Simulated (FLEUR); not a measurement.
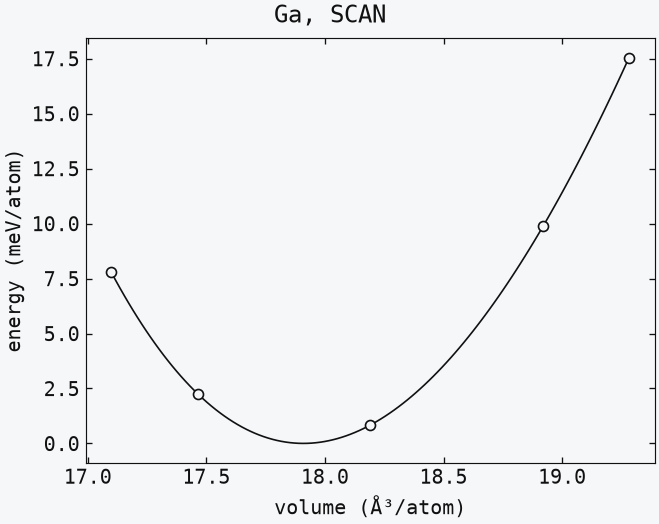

Plotted: energy against volume for Ga, space group P2_1/m (No. 11).

Cell as given: a = 2.778 Å, b = 3.282 Å, c = 4.210 Å, α = 90.00°, β = 108.61°, γ = 90.00°; 2 atoms.

Method: all-electron LAPW DFT, no spin polarisation; energies at scaled volumes of the given cell, shape and fractions fixed, counted from the fit's minimum, third-order Birch-Murnaghan fit (FLEUR MaX-R8.1 (later development tree)). Level: SCAN.

```csv
setting,value
k mesh,10×8×7
occupations,Fermi–Dirac
smearing width,0.05 eV
potentials,all electron
program settings,"basis FLAPW, kmax 4.26 1/bohr"
```

Question: Give the fitted equation-of-state parameters.

Answer: A third-order Birch–Murnaghan fit gives V0 = 17.91 Å³/atom, B0 = 62 GPa and B′ = 5.1.

Note: shape and atomic fractions are frozen while scaling, which makes layered, chain and framework solids too stiff.
